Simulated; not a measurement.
# ZnSe: single-point calculation

The run: single-point calculation of ZnSe (2 atoms in the cell). Method and program: DFT, PBE, plane waves, PAW, no spin polarisation.

The structure derives from an entry of the Crystallography Open Database. The geometry comes from this level: r2SCAN (a point of a series of volumes).

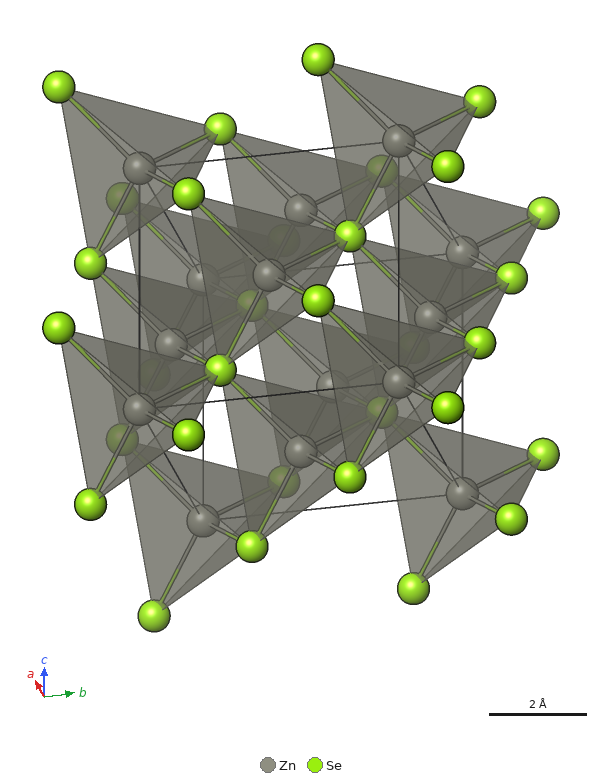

Figure 1. The structure (polyhedral view of the cell 4 times as large as that of the calculation, set on its symmetry axes, seen at an oblique angle; polyhedra are completed across the faces of the cell).

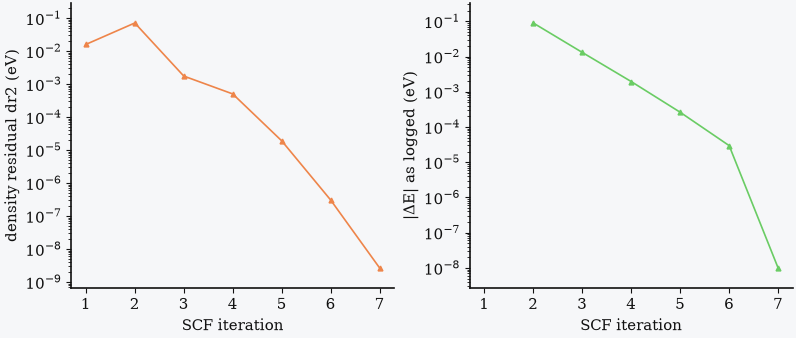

Figure 2. Convergence of the self-consistent field: density residual dr2 and size of the energy change against the SCF iteration. The residual comes down, with one marked jump up, by a factor of about 4, at step 2.

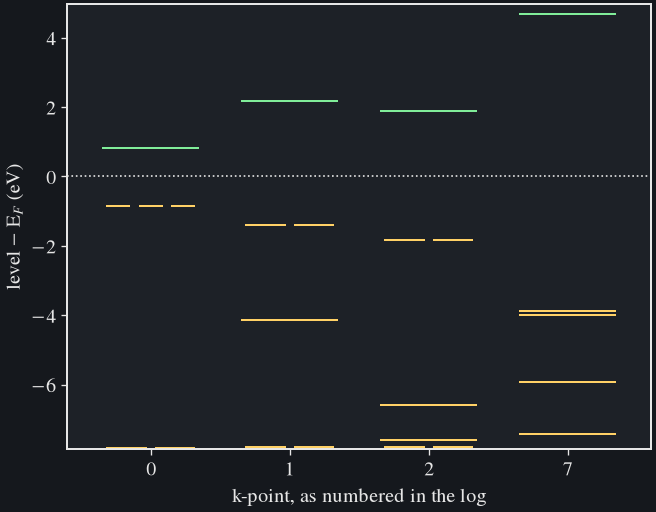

Figure 3. Kohn–Sham levels near the Fermi level (dotted) at the few k-points that the log prints; levels within 0.02 eV of each other stand side by side. Among these points the highest filled and lowest empty levels are 1.67 eV apart, which is the gap on the mesh.

The input and output of the run follow.

## The input
```yaml
crystal:
  lattice:
    - [0.0, 2.7547845916, 2.7547845916]
    - [2.7547845916, 0.0, 2.7547845916]
    - [2.7547845916, 2.7547845916, 0.0]
  atoms:
    - { symbol: Zn, position: [0.0, 0.0, 0.0] }
    - { symbol: Se, position: [0.25, 0.25, 0.25] }
kpoints:
  mp_grid: { grid: [4, 4, 4] }
hamiltonian:
  xc: pbe
scf:
  occupations: { method: fermi_dirac, width: 0.02 }
  n_extra_bands: 4
output:
  forces: true
  stress: true
  eigenvalues: true
basis:
  ecutwfc: 260
```

Run as:
```bash
dft run input.yaml --threads 2 --pin off --max-ram 3686MiB --backend cpu --events-out ev --progress --plain --runs-dir out
```

## The program's output
```
Warning: basis.ecutwfc = 260 eV is below the records' recommended 420 eV, and the density's cutoff is lower with it unless basis.ecutrho_ratio is high enough to keep the records' density cutoff: compare with a run at a higher cutoff
scf.n_extra_bands = 4 over 14 filled bands (N_el = 28.0): the run solves 18 bands
Engine: dft, aarch64-unknown-linux-gnu
Pseudopotentials: kind: paw
Pseudopotential: Zn, paw, valence charge 12, recommended cutoff 420 eV (normal), Zn.paw
Pseudopotential: Se, paw, valence charge 16, recommended cutoff 420 eV (normal), Se.paw
Functional definition: PBE
  parameter kappa = 0.804
  parameter beta = 0.06672455060314922
  exchange = pbe_x(kappa = kappa, mu = beta*pi^2/3)
  correlation = pbe_c(beta = beta)
Crystal: 2 atoms, lattice volume = 41.811 Å³
Basis set: ecut = 260 eV, 411 PW (Γ), exchange–correlation on 48×48×48 points (8 copies of the dense FFT grid, shifted against one another)
Bands: 18, of which v1, the nominal top of the filled ones, is band 14 counted from 1 (13 counted from 0)
Symmetry: 24 space group operations
Space group: F-43m (ITA 216), of the structure as read, at distance tolerance 3.5e-5 Å
k-points: 8 of 64 (time reversal used)
Non-local potential: Zn, projectors of the file, l = 0: 2, l = 1: 2, l = 2: 3, l = 3: 1
Non-local potential: Se, projectors of the file, l = 0: 2, l = 1: 2, l = 2: 3, l = 3: 1
PAW form: soft (Blöchl's): semilocal exchange-correlation on the pseudo side does not see the compensation charge
PAW one-centre angular grid: Zn, 590 points (default); XC on 64 Gauss nodes
PAW one-centre angular grid: Se, 590 points (default); XC on 64 Gauss nodes
Initial density: superposition of atomic densities (neutral atoms: chi_scale 0, normalization atom), corrected by the library's trained network
Initial wavefunctions: pseudopotential atomic-orbital guess
Functional: x = pbe(κ = 0.804, μ = 0.2195149727645171), c = pbe(β = 0.06672455060314922)
SCF iter   1: F=—  HF=-8788.464767 eV  |F-HF|=—  |Δ(HF+E_count)|=         —  Δρ=8.93e-3  dr2=1.60e-2  ethr=1.77e-3  ⟨swp⟩=5.9  Hψ=666  notcnv=0
preconditioner: auto → none  [insulator: Δε(μ)=1.597 eV  Ē_g=12.334 eV  σ=0.020 eV  W_gap=1.00  n_scr=14 (ndim 8)  ℏωp=24.4 eV  f_vac=0.092  D(μ)=0.00/eV (n_scr^D=0)  ε∞_Penn≈4.9]
SCF iter   2: F=—  HF=-8788.375166 eV  |F-HF|=—  |Δ(HF+E_count)|=   8.96e-2  Δρ=1.70e-2  dr2=7.16e-2  ethr=5.73e-5  ⟨swp⟩=2.1  Hψ=353  notcnv=0
SCF iter   3: F=—  HF=-8788.362071 eV  |F-HF|=—  |Δ(HF+E_count)|=   1.31e-2  Δρ=1.95e-3  dr2=1.76e-3  ethr=5.73e-5  ⟨swp⟩=2.0  Hψ=304  notcnv=0
SCF iter   4: F=—  HF=-8788.360117 eV  |F-HF|=—  |Δ(HF+E_count)|=   1.95e-3  Δρ=1.22e-3  dr2=5.05e-4  ethr=6.27e-6  ⟨swp⟩=2.0  Hψ=248  notcnv=0
SCF iter   5: F=—  HF=-8788.359855 eV  |F-HF|=—  |Δ(HF+E_count)|=   2.62e-4  Δρ=2.84e-4  dr2=1.91e-5  ethr=1.80e-6  ⟨swp⟩=2.0  Hψ=256  notcnv=0
SCF iter   6: F=—  HF=-8788.359884 eV  |F-HF|=—  |Δ(HF+E_count)|=   2.96e-5  Δρ=3.80e-5  dr2=3.06e-7  ethr=6.83e-8  ⟨swp⟩=2.0  Hψ=176  notcnv=0
SCF iter   7: F=-8788.359884 eV  HF=-8788.359884 eV  |F-HF|=7.59e-10  |Δ(HF+E_count)|=   9.93e-9  Δρ=3.70e-6  dr2=2.66e-9  ethr=3.57e-10  ⟨swp⟩=4.9  Hψ=581  notcnv=0
SCF 1 converged in 7 iterations: F = -8788.359884 eV  dr2 = 2.66e-9
  greatest PAW one-centre occupation: 0.999 electrons in one spin orbital (limit 2), on the Se atom at site 1 (counted from 0), in its partial waves of l = 2
SCF converged after 7 iterations
Free energy (F): -8788.359884 eV
Harris-Foulkes:  -8788.359884 eV  (|F-HF|=7.59e-10)
Internal energy: -8788.359884 eV  (E = F + TS)
E sigma→0 (E₀):  -8788.359884 eV
Fermi energy:    8.803092 eV
--- Per-component energies (eV) ---
  E_band       = -365.586233
  E_kinetic    = 253.533524
  E_local      = -4272.890708  (includes V_loc(G=0)·N_el)
  E_nonlocal   = 36.816268
  E_hartree    = 1991.917270
  E_xc         = -242.634325
  E_vxc        = -151.777690  (∫ρ·V_xc dr)
  E_paw        = -3756.071245  (= ΣΔE_a)
  E_vpaw       = -215.058789  (= ΣTr[D̂ρ^β])
  E_aug_tail   = -0.043096  (compensation charges beyond the density's cutoff)
  E_ewald      = -2798.987572
  E_smearing   = -0.000000  (= −TS)
  E_closure    = 0.000000  (closes the sum)
  Σ components = -8788.359884   (vs F -8788.359884, Δ=0.00e0)
--- Forces (eV/Å), atoms counted from 1 ---
  atom   1  Zn     0.00000000    -0.00000000     0.00000000
  atom   2  Se    -0.00000000     0.00000000     0.00000000
  max |Σ_I F_I| component: 2.31e-16 eV/Å
--- Stress (GPa, compression-positive) ---
       10.216280      -0.000000      -0.000000
       -0.000000      10.216280       0.000000
       -0.000000       0.000000      10.216280
  P = ⅓ Tr σ = 10.2163 GPa (102.163 kbar)
--- Band table (eV; the first three rows and the last of 8) ---
  k-point 0: bands = ["-39.5647", "-39.5647", "-39.5630", "-39.5630", "-39.5630", "-5.8400", "0.5815", "0.5815", "0.5815", "0.9629", "0.9629", "7.9569", "7.9569", "7.9569", "9.6273", "13.8141", "13.8141", "13.8141"]
  k-point 1: bands = ["-39.5613", "-39.5613", "-39.5586", "-39.5500", "-39.5500", "-5.4167", "0.6421", "0.6421", "0.6686", "0.9948", "0.9948", "4.6561", "7.4116", "7.4116", "10.9716", "14.5104", "14.5104", "14.8378"]
  k-point 2: bands = ["-39.5628", "-39.5628", "-39.5553", "-39.5500", "-39.5500", "-4.9079", "0.6981", "0.6981", "0.9915", "0.9915", "1.1985", "2.2052", "6.9776", "6.9776", "10.6996", "14.4062", "14.4062", "16.7661"]
  k-point 7: bands = ["-39.5629", "-39.5607", "-39.5605", "-39.5566", "-39.5550", "-4.5858", "0.7132", "0.8061", "0.9459", "0.9524", "1.3696", "2.8676", "4.8108", "4.9144", "13.4893", "13.9642", "15.1763", "15.7761"]
```

## Summary

| quantity | value |
| --- | --- |
| outcome | converged |
| space group (tolerance 0.01 Å) | F-43m (216) |
| electrons treated | 28 |
| free energy | −8788.3599 eV |
| Fermi energy | 8.803 eV |
| gap on the k-point mesh | 1.67 eV |
| pressure | 10.22 GPa |
| largest force (length of the vector) | under 0.001 eV/Å |
| hardware | 2 threads of Arm Neoverse N1, 98 GiB of memory available, shared host |
| wall time | 0.74 s (CPU time 1.2 s) |
| peak memory | 0.27 GiB |

## Remarks

The program warns: the cutoff is below the recommended one.
